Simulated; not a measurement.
# Angle-resolved view of monolayer PbBiIO2, part 3 of 3

How far below the vacuum do the levels of monolayer PbBiIO2 lie, and where along the normal do they sit? Spin–orbit coupling is left out of the bands unless a step names it.

DFT, LDA, plane-wave PAW, default files, scalar-relativistic.

So far, gap on the k-mesh (eV): step 2 (the crystal that the slab is cut from) 1.67.

### Step 4. Layer-resolved bands, DOS and potential (continued)

The DOS has structure finer than the step of the table below, so its rows give means over 2.5 eV, whole bins alone (the curve runs from -24.1 to 6.00 eV). Peaks (eV: height): total -22.20: 40.0, -15.60: 27.1, -2.70: 7.41, -1.30: 7.81; O 2p -4.70: 2.92, -2.70: 5.15, -2.00: 3.03, -1.30: 3.60; I 5p -2.60: 0.688, -1.30: 2.39, -0.80: 4.70; I 5s -11.20: 2.51; Bi 6s -9.70: 1.73, -0.40: 0.325.

DOS against E, zero at the valence-band maximum; means over each step; 7 of 11 lines; values in states/eV/cell:

```
E (eV)  total     O 2p     I 5p     I 5s    Bi 6s    Pb 6s    Bi 6p
 -22.5   4.00  0.00664   8.3e-4   3.3e-4   1.5e-4   3.8e-4  0.00104
 -20.0      0        0        0        0        0        0        0
 -17.5   1.60  0.00441  0.00133   4.7e-4   0.0414   0.0305   0.0749
 -15.0   4.00   0.0284   4.0e-4   3.3e-4  0.00730  0.00559   0.0169
 -12.5  0.466  0.00512  0.00370    0.382   0.0376  0.00127   0.0259
 -10.0   1.13    0.115   0.0177    0.370    0.547   0.0257   0.0144
  -7.5  0.765    0.204  0.00299  0.00277   0.0226    0.476   1.2e-4
  -5.0   1.46    0.860    0.108   0.0153  0.00902   0.0296    0.289
  -2.5   3.27     2.07    0.495  0.00521   0.0328   0.0716    0.283
   0.0   2.51    0.664     1.49  0.00229   0.0774   0.0859   0.0569
   2.5   1.27    0.132   0.0767  0.00390  0.00280   0.0303    0.395
```

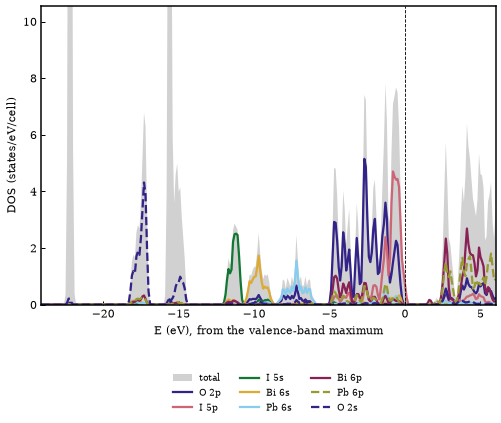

DOS against E. The peaks of deep states run off the scale.

Sums over each group's atoms; a table of it gives point samples, which can step over narrow peaks. DOS of the group against E, zero at the valence-band maximum; 7 of 10 lines; values in states/eV:

```csv
E (eV),layer 3: O 2p,layer 1: I 5p,layer 1: I 5s,layer 2: Bi 6s,other layers: Pb 6s,layer 2: Bi 6p,other layers: Pb 6p
-22.5,0.00305,3.8e-4,2.2e-4,8.5e-5,3.7e-4,9.9e-4,0.00181
-20.0,0,0,0,0,0,0,0
-17.5,0.0120,0.00270,2.7e-4,0.0875,0.0538,0.215,0.229
-15.0,0.0181,6.7e-4,1.5e-4,0.0192,0.00819,0.0540,0.0780
-12.5,0,0,0,0,0,0,0
-10.0,0.207,0.0271,0.0465,0.983,0.0129,0.00473,2.3e-4
-7.5,0.258,0.00161,6.3e-4,0.00245,0.530,6.0e-5,6.7e-4
-5.0,0.295,0.0228,0.00960,0.00170,0.00176,0.0889,0.0515
-2.5,3.07,0.385,0.0152,0.0323,0.0247,0.428,0.390
0.0,0.0177,0.745,1.0e-4,0.00290,2.0e-4,0.0103,0.00212
2.5,0.204,0.166,0.0143,0.00701,0.0563,0.889,0.703
5.0,0.697,0.319,0.00951,0.0182,0.0276,1.75,0.772
```

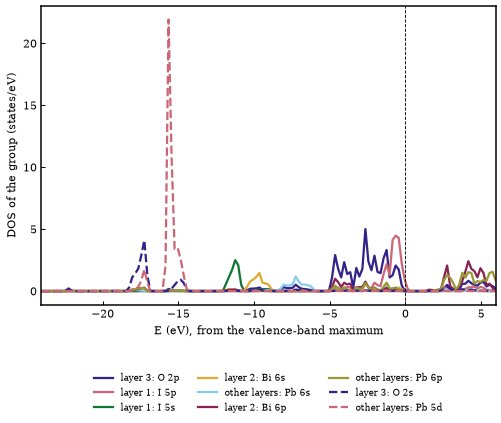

DOS of the group, plotted against E.

Simulated valence spectra by photon energy, shown to 13 eV, since a deeper line would dwarf them at some energies; the 100 % can be that line's tail at the edge; this run's widths, added to any smearing of the DOS itself: Gaussian 0.15 eV, Lorentzian 0.05 eV plus 0.05 an eV of depth. Intensity against binding energy, zero at the valence-band maximum; values in % of the maximum within 13 eV:

| binding energy (eV) | 100 eV | 1486.7 eV | 8047.8 eV | 9251.7 eV |
| --- | --- | --- | --- | --- |
| -1 | 1.18 | 1.33 | 1.31 | 1.30 |
| 0 | 7.73 | 19.5 | 18.2 | 18.0 |
| 1 | 47.9 | 53.6 | 56.0 | 56.4 |
| 2 | 68.9 | 22.1 | 23.2 | 23.5 |
| 3 | 44.5 | 14.1 | 17.8 | 18.3 |
| 4 | 49.7 | 16.4 | 21.0 | 21.6 |
| 5 | 17.8 | 6.83 | 9.16 | 9.47 |
| 6 | 4.72 | 5.19 | 8.31 | 8.87 |
| 7 | 11.3 | 11.1 | 21.2 | 23.0 |
| 8 | 8.49 | 8.31 | 15.0 | 16.1 |
| 9 | 7.72 | 13.4 | 23.4 | 25.2 |
| 10 | 11.6 | 20.6 | 36.7 | 39.5 |
| 11 | 18.7 | 37.5 | 57.1 | 60.5 |
| 12 | 10.9 | 22.6 | 30.2 | 31.3 |

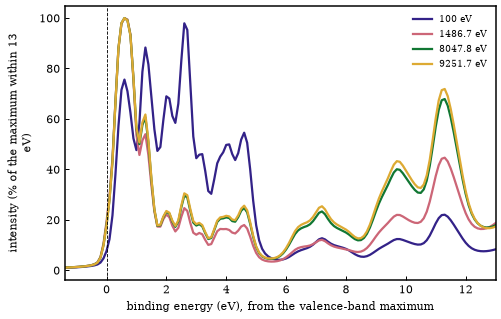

Intensity, plotted against binding energy.

Maxima picked by a test of local sharpness, so broad peaks and shoulders can be missing; peaks within 0.45 eV of a curve's cut are left out. Valence peaks, by row, the first 40 of 53 rows:

```csv
photon energy (eV),binding energy (eV),height (% of the maximum within 13 eV),main shell,its share (%)
100,22.17,329.5,Bi 5d,99.29
100,17.32,62.66,O 2s,59.62
100,15.57,137.3,Pb 5d,91.13
100,11.27,22.13,I 5s,77.56
100,9.722,12.44,O 2p,39.2
100,7.172,12.73,O 2p,68.12
100,4.572,54.58,O 2p,90.71
100,4.072,50.5,O 2p,90.48
100,3.172,46.89,O 2p,91.11
100,2.622,100,O 2p,93.66
100,2.022,70.16,O 2p,91.72
100,1.272,88.32,O 2p,86.38
100,0.5724,75.95,O 2p,70.68
1487,22.17,477.6,Bi 5d,99.31
1487,17.27,94.36,Pb 5d,57.19
1487,15.57,381.9,Pb 5d,97.05
1487,11.27,44.79,I 5s,78.26
1487,9.722,22.04,Bi 6s,50.84
1487,7.172,12.12,Pb 6s,55.04
1487,4.572,18.03,Bi 6p,30.15
1487,4.022,16.39,I 5p,30.55
1487,3.822,16.42,I 5p,35.64
1487,3.122,14.93,I 5p,37.85
1487,2.622,25.04,I 5p,38.82
1487,2.022,22.27,I 5p,56.44
1487,1.272,54.83,I 5p,72.02
1487,0.6224,100,I 5p,88.54
8048,22.17,387.4,Bi 5d,99.34
8048,17.22,71.67,Pb 5d,68.1
8048,15.57,336.5,Pb 5d,97.69
8048,11.27,68.19,I 5s,82.78
8048,9.722,40.19,Bi 6s,68.62
8048,7.172,23.41,Pb 6s,78.74
8048,4.572,24.78,Bi 6p,47.46
8048,4.022,21.07,Bi 6p,45.3
8048,3.122,18.34,Bi 6p,32.01
8048,2.622,30.25,Bi 6p,32.15
8048,2.022,23.42,I 5p,48.22
8048,1.272,61.67,I 5p,57.54
8048,0.6224,100,I 5p,79.56
```

From the valence-band maximum. Table of planar mean, electrostatic potential by z:

```csv
z (Å),"planar mean, electrostatic potential (eV)"
0,5.50
1,4.48
2,4.47
3,4.47
4,4.47
5,4.45
6,4.12
7,-0.842
8,-4.81
9,-5.94
10,-9.37
11,-2.06
12,0.462
13,5.49
14,6.64
15,6.69
16,6.70
17,6.70
18,6.70
19,6.22
```

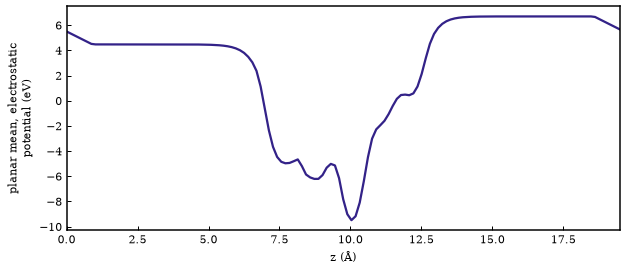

Planar mean, electrostatic potential against z.

The intensity has structure finer than the step of the table below, so its rows give means over 2 eV, whole bins alone (the curve runs from -24.1 to 1.40 eV). Peaks (eV: height): O K -4.6: 55.0, -2.6: 99.0, -1.3: 82.9; O K, E along x -4.6: 59.3, -2.6: 86.2, -2.0: 88.2, -1.4: 92.9; O K, E along y -4.6: 59.3, -2.6: 86.2, -2.0: 88.2, -1.4: 92.9; O K, E along z -3.9: 66.2, -2.6: 125, -0.6: 117.

Shapes are the site's partial DOS without matrix elements, which overweights lines from ligand s bands. Table of intensity by emission energy less the core level's binding energy, zero at the valence-band maximum; means over each step; values in % of the unpolarised maximum:

| emission energy less the core level's binding energy (eV) | O K | O K, E along x | O K, E along y | O K, E along z |
| --- | --- | --- | --- | --- |
| -22 | 0.240 | 0.261 | 0.261 | 0.197 |
| -20 | 0.123 | 0.134 | 0.134 | 0.101 |
| -18 | 0.276 | 0.308 | 0.308 | 0.212 |
| -16 | 0.924 | 1.11 | 1.11 | 0.555 |
| -14 | 0.493 | 0.503 | 0.503 | 0.471 |
| -12 | 0.763 | 0.739 | 0.739 | 0.811 |
| -10 | 4.18 | 4.65 | 4.65 | 3.25 |
| -8 | 6.74 | 8.27 | 8.27 | 3.68 |
| -6 | 7.14 | 7.49 | 7.49 | 6.44 |
| -4 | 47.4 | 46.7 | 46.7 | 48.9 |
| -2 | 74.3 | 77.4 | 77.4 | 68.2 |
| 0 | 21.7 | 14.3 | 14.3 | 36.6 |

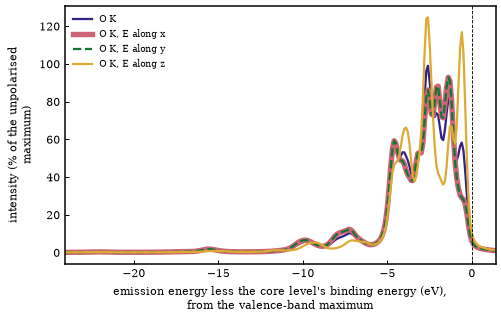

Intensity against emission energy less the core level's binding energy.

Window up to 6.0 eV. Shell moments, by row:

```csv
element,shell,occupied states an atom,centre of occupied part (eV),rms width of occupied part (eV),centre up to the window's top (eV),rms width up to the window's top (eV)
I,5s,1.948,-10.95,1.448,-10.58,2.713
I,5p,5.296,-1.26,1.512,-0.6721,2.227
Bi,6s,1.939,-8.971,3.822,-8.624,4.322
Bi,6p,1.905,-5.406,4.869,0.9048,5.378
Bi,5d,9.998,-22.13,0.9281,-22.12,0.9964
O,2s,1.807,-16.1,3.374,-14.45,6.334
O,2p,4.946,-3.163,2.469,-2.118,3.492
Pb,6s,1.815,-6.478,3.614,-5.652,4.465
Pb,6p,1.402,-5.315,5.815,1.649,5.357
Pb,5d,9.99,-15.52,1.148,-15.51,1.254
```

The spectra weight each projected shell by its atomic cross section (Dirac–Hartree–Slater) and angular factor, for unpolarised light with the analyser at 90° from the beam. Broadening, on top of any smearing of the DOS itself: a Gaussian of 0.15 eV and a Lorentzian of 0.05 eV plus 0.05 times the binding energy (full widths), Fermi edge at 300 K. Each atom is damped by exp[−depth/(λ cos θ)], θ = 60° from the normal, λ from the universal curve. Curves are cut 10 eV under the photon energy, above any shell that the free atom's threshold puts out of reach, or at the lower edge of the window: 24.1 eV at 100 eV, 24.1 eV at 1486.7 eV, 24.1 eV at 8047.8 eV and 24.1 eV at 9251.7 eV. Dipole terms alone, which is rough above 3 keV; no background, satellites or final-state effects.

How the area divides among the shells (%):

```csv
shell,100 eV,1486.7 eV,8047.8 eV,9251.7 eV
I 5s,2.1,3.0,5.3,5.9
I 5p,2.0,6.1,6.1,6.2
Bi 6s,0.3,1.4,3.8,4.4
Bi 6p,0.3,0.9,2.1,2.3
Bi 5d,48.4,47.7,42.8,41.6
O 2s,7.7,4.1,1.7,1.6
O 2p,21.4,0.6,0.0,0.0
Pb 6s,0.1,0.9,2.9,3.3
Pb 5d,17.4,35.0,34.3,33.5
```

Regions along c: top from 11.2 to 16.1 Å, middle from 9.4 to 10.2 Å, bottom from 3.5 to 8.4 Å.

States with weight above 0.08 nearest the zero at M of the zone, within the window kept, -7.2 to 5.7 eV (levels that the program groups as degenerate share a row):

```csv
E (eV),"weight, total","weight, top","weight, middle","weight, bottom"
-4.14,2.00,0.26,0.45,0.45
-3.27,1.00,0.11,0.06,0.11
-1.89,2.00,1.10,0.09,0.25
-1.84,1.00,0.10,0.09,0.49
-1.43,1.00,0.00,0.06,0.08
-1.17,1.00,0.00,0.05,0.10
-0.39,1.00,0.47,0.04,0.10
2.97,2.00,0.31,0.32,0.89
4.16,1.00,0.37,0.12,0.04
5.15,2.00,0.26,0.25,0.85
```

States with weight above 0.08 nearest the zero at Γ of the zone, within the window kept, -7.2 to 5.7 eV (levels that the program groups as degenerate share a row):

```
E (eV)  weight, total  weight, top  weight, middle  weight, bottom
 -4.68           2.00         0.02            0.28            0.31
 -2.02           2.00         0.01            0.14            0.26
 -1.86           1.00         0.00            0.20            0.28
 -1.24           1.00         0.35            0.15            0.09
 -0.58           1.00         0.21            0.09            0.27
 -0.51           2.00         1.37            0.06            0.03
  1.64           1.00         0.24            0.10            0.13
  2.10           1.00         0.06            0.03            0.61
  4.64           1.00         0.01            0.02            0.40
  4.71           2.00         0.34            0.56            0.49
```

States with weight above 0.08 nearest the zero at X of the zone, within the window kept, -7.2 to 5.7 eV (levels that the program groups as degenerate share a row):

```
E (eV)  weight, total  weight, top  weight, middle  weight, bottom
 -3.92           1.00         0.15            0.09            0.18
 -3.75           1.00         0.11            0.23            0.18
 -3.63           1.00         0.01            0.15            0.09
 -3.18           1.00         0.00            0.07            0.21
 -2.65           1.00         0.25            0.10            0.26
 -1.12           1.00         0.06            0.07            0.42
 -0.56           1.00         0.40            0.08            0.06
 -0.55           1.00         0.41            0.07            0.11
  0.00           1.00         0.78            0.01            0.00
  3.02           1.00         0.01            0.04            0.77
```

The largest force component on a free atom is 0.102 eV/Å. The relaxation held a dispersion term that this run leaves out, so the two needn't agree; the term doesn't enter the levels.

### Step 5. Maps in the surface zone

Analysers record intensity over the zone at fixed energy, so the same weights are taken on a square grid of wave vectors.

Contents of input.yaml:

```yaml
crystal:
  lattice:
    - [4.073462, 0.0, 0.0]
    - [0.0, 4.073462, 0.0]
    - [0.0, 0.0, 19.6339473151]
  atoms:
    - { symbol: I, position: [0.5, 0.5, 0.5976269243] }
    - { symbol: Bi, position: [0.0, 0.0, 0.5112333116] }
    - { symbol: O, position: [0.5, 0.0, 0.4513434786] }
    - { symbol: O, position: [0.0, 0.5, 0.4513434786] }
    - { symbol: Pb, position: [0.5, 0.5, 0.3949108289] }
kpoints:
  mp_grid: { grid: [6, 6, 1] }
scf:
  occupations: { method: fermi_dirac, width: 0.02 }
  n_extra_bands: 8
hamiltonian:
  xc: lda
  pseudopotentials: { kind: paw }
output:
  forces: true
  write_potential: true
  volumetric_format: []
  eigenstates:
    kpoints:
      - [0.3802141, 0.3802141, 0.0]
      - [0.4421927, 0.3802141, 0.0]
      - [-0.4958287, 0.3802141, 0.0]
      - [-0.4338501, 0.3802141, 0.0]
      - [-0.3718715, 0.3802141, 0.0]
      - [-0.309893, 0.3802141, 0.0]
      # [... 58 more points ...]
      - [0.0, -0.0619786, 0.0]
      - [0.0, 0.0, 0.0]
    e_range: [-3.0, 1.5]
    unfold:
      supercell_matrix: [[1, 0, 0], [0, 1, 0], [0, 0, 1]]
      layers:
        axis: 3
        edges: [0.178263, 0.429989, 0.477987, 0.522013, 0.570011, 0.821737]
efield:
  axis: 3
  dipole_correction: true
```

Started as:

```
$ dft run input.yaml --threads 2 --pin off --max-ram 4096MiB --backend cpu --events-out ev --progress --plain --runs-dir out
```

Numbers of over 12 decimals in the logs are rounded to 6 here.

Log:

```text
[...]
Crystal: 5 atoms, lattice volume = 325.788 Å³
Basis set: ecut = 420 eV, 6393 PW (Γ)
Bands: 37, of which v1, the nominal top of the filled ones, is band 29 counted from 1 (28 counted from 0)
Symmetry: 8 space group operations
[...]
k-points: 10 of 36
[...]
SCF iter   1: F=—  HF=-32154.479630 eV  |F-HF|=—  |Δ(HF+E_count)|=         —  Δρ=7.22e-3  dr2=2.41e-1  ethr=1.77e-3  p=-0.271 e·Å  D=-1.51e-1 V/Å  ΔV_dip=2.96 eV  dr2_dipole=4.38e-2  V_vac-E_F(+/−)=6.24/3.28 eV  ⟨swp⟩=9.8  Hψ=1974  notcnv=0  defer=1
[...]
SCF iter   8: F=-32154.427125 eV  HF=-32154.427125 eV  |F-HF|=3.10e-9  |Δ(HF+E_count)|=   7.44e-8  Δρ=3.89e-6  dr2=5.20e-8  ethr=1.72e-10  p=-0.204 e·Å  D=-1.13e-1 V/Å  ΔV_dip=2.22 eV  dr2_dipole=1.75e-9  V_vac-E_F(+/−)=5.87/3.65 eV  ⟨swp⟩=19.9  Hψ=3631  notcnv=0
SCF 1 converged in 8 iterations: F = -32154.427125 eV  dr2 = 5.20e-8
[...]
SCF converged after 8 iterations
Free energy (F): -32154.427125 eV
[...]
Internal energy: -32154.427125 eV  (E = F + TS)
E sigma→0 (E₀):  -32154.427125 eV
Fermi energy:    -0.031340 eV
Dipole field:    D = -0.113210 V/Å  (p = -0.203825 e·Å, saw-weighted, corrected)
Work function:   Φ+ = 5.8695 eV   Φ− = 3.6467 eV
[...]
--- Forces (eV/Å), atoms counted from 1 ---
  atom   1  I     -0.00000000     0.00000000     0.10165103
  atom   2  Bi     0.00000000     0.00000000     0.00238269
  atom   3  O      0.00000000     0.00000000    -0.01464836
  atom   4  O      0.00000000     0.00000000    -0.01464836
  atom   5  Pb    -0.00000000     0.00000000    -0.07614336
  max |Σ_I F_I| component: 1.41e-3 eV/Å
--- Band table (eV; the first three rows and the last of 10) ---
  k-point 0: bands = [... 25 lower, -2.0943, -1.4401, -1.3694, -1.3694, 0.7824, 1.2395, 3.7788, 3.8483, ... 4 higher]
  k-point 1: bands = [... 25 lower, -2.1164, -1.5778, -1.3813, -1.2586, 1.6255, 1.7458, 3.2734, 3.7796, ... 4 higher]
  k-point 2: bands = [... 25 lower, -2.1092, -1.4440, -1.3148, -1.0059, 2.3129, 2.8342, 3.2389, 3.3258, ... 4 higher]
  k-point 9: bands = [... 25 lower, -2.6983, -2.2849, -2.0283, -1.2521, 2.1154, 2.1154, 3.3006, 4.2915, ... 4 higher]
```

Wall time 45 s (2 threads of Arm Neoverse V2, shared host); peak memory 0.76 GiB; 90 s of CPU time.

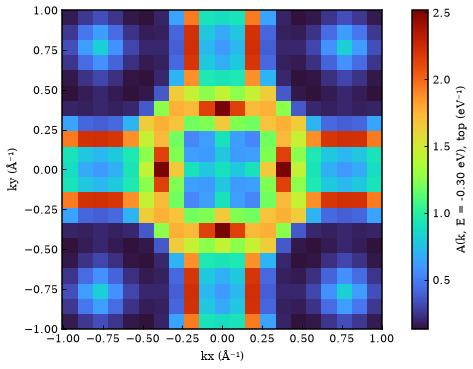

A(k, E = -0.30 eV), top over kx and ky. Zero: valence-band maximum; centre [0, 0, 0]; axes [1, 0, 0], [0, 1, 0].

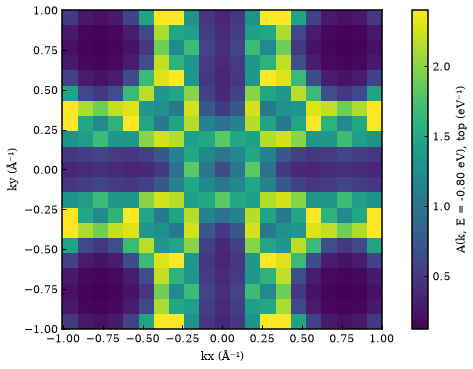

A(k, E = -0.80 eV), top over kx and ky. Zero: valence-band maximum; centre [0, 0, 0]; axes [1, 0, 0], [0, 1, 0].

Levels are drawn here with a half width of 0.1 eV, so heights of A(k,E) don't compare between steps with other widths.

In the map at -0.30 eV the intensity peaks 0.38 Å⁻¹ from the map's centre (the map runs past the first zone), and 40 % of the points pass 30 % of that peak; the grid step of 0.10 Å⁻¹ is coarse against sharp contours.

### Step 6. Summary of results

```yaml
ionisation_potential: 6.70 eV (upper face; lower face 4.47 eV)
electron_affinity_kohn_sham: 5.06 eV (slab's lowest empty level against the upper vacuum)
```

**Reading.** The valence top of monolayer PbBiIO2 lies 6.70 eV (upper face; lower face 4.47 eV) below the vacuum and the lowest empty level 5.06 eV below the vacuum of the upper face. The gap on the path is indirect, from X to Γ. At 1486.7 eV the valence spectrum has its highest listed peaks within 13 eV at 0.6 eV (I 5p), 1.3 eV (I 5p), 2.6 eV (mixed, I 5p leading) and 11.3 eV (I 5s), and the deeper Bi 5d line at 22.2 eV is higher still (without the spin–orbit splitting that a measurement shows). The shell named is the one with most of the intensity, cross sections included, not always the one with most states there. The structure comes from a computed Materials Project entry, not from a measurement. The in-plane lattice is the parent's, not this functional's own, and band edges are sensitive to such strain. Semilocal functionals put filled localised shells such as Bi 5d too near the top of the filled states. Spin–orbit coupling is left out, which matters for the heavy atoms here. The affinity uses the Kohn–Sham gap, which is too small, so the true affinity is lower and the true ionisation potential usually higher.

[Logs are printed without paths, hosts, clocks, repeated set-up lines and the standing remarks that a program may print on its own settings, such as how far it seeks lower states.]

[Hosts, paths, dates, database ids (printed as entryN), source tags and the programs' standing remarks are cut or masked in the printed files.]

[Maps of the electrostatic potential energy from the program leave out the sawtooth potential of an applied field or a dipole correction, so their vacuum need not be flat; work functions include it.]
